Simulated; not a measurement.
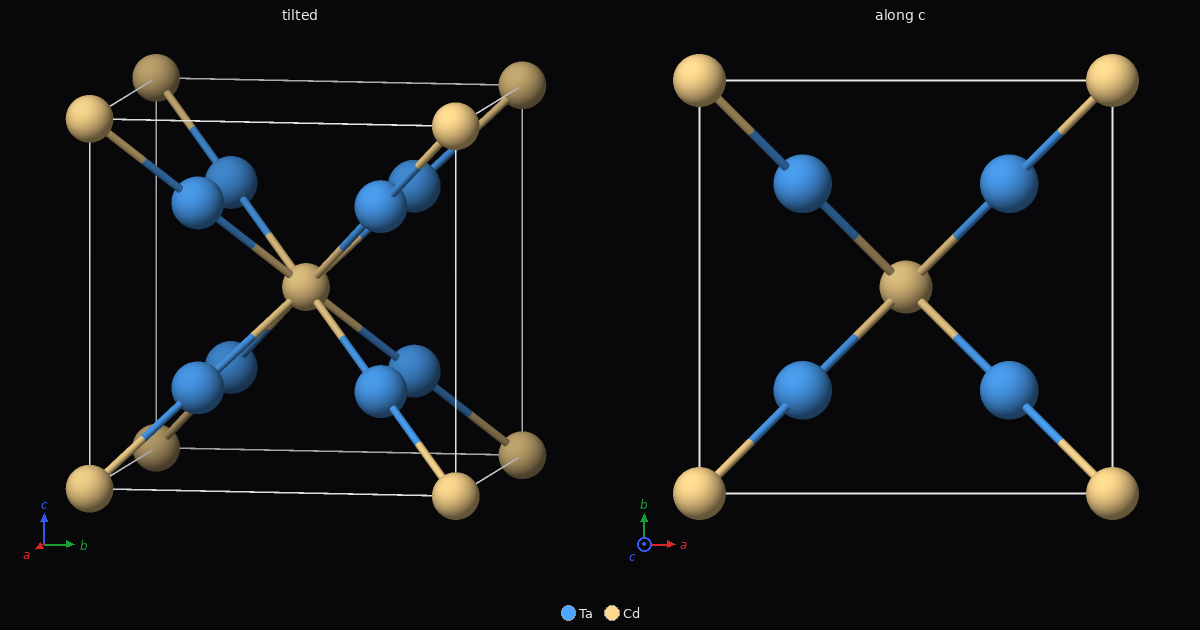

The figure gives a ball-and-stick picture of the atoms, viewed slightly off an axis and along the c axis. The lines enclose the conventional unit cell; boundary atoms appear with their images. Cell: a = 6.09 Å, b = 6.09 Å, c = 6.09 Å, α = 90.00°, β = 90.00°, γ = 90.00°.

It derives from a structure type filled with these elements by a generator (whether the compound takes this form wasn't checked). Earlier steps of the study may have refined or changed the cell and positions. A calculation with the program used it as input.

### Describe the crystal.

The structure is one of Ta₄Cd. It belongs to space group Im-3m (No. 229) and has a body-centred cubic lattice. Atoms per cell: 10 (8 Ta, 2 Cd). Ta is coordinated by two Cd in a linear arrangement at about 2.6 Å. Each Cd atom is coordinated by eight Ta in a cubic arrangement at about 2.6 Å. Not all metal-metal contacts are counted. The bonds build a three-dimensional framework.

Setup: unnamed code, DFT PBE, scalar-relativistic, plane waves, PAW; wavefunction cutoff 420 eV, k-points about 0.15 Å⁻¹ apart, Gaussian smearing of 0.1 eV, no spin polarisation.

### What is the band gap, if any?

A metal: bands cross the Fermi level.

### What does a Bader analysis give?

Ta +0.28 e; Cd -1.11 e.

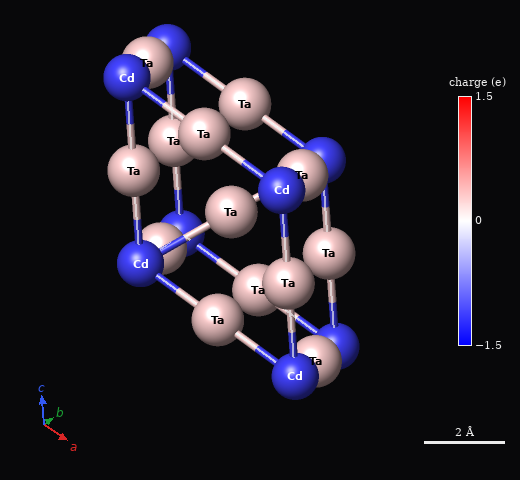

The atoms coloured by those charges. The run's cell of 5 atoms is drawn, so axes and origin can differ from the first picture.

### Does the calculation find this structure at rest?

Yes. All forces vanish to within 0.01 eV/Å. The pressure is 0.0 GPa, close to zero.

Time and hardware: the PBE single point behind this (5 atoms in its input) took 58 s of wall time on one thread of Arm Neoverse V2, with a peak memory of 0.55 GiB. Launch command: `dft run input.yaml --threads 1 --pin off --max-ram 2048MiB --backend cpu --events-out ev --progress --plain --runs-dir out`. The host was shared, so the time is rough. The program was a development build.
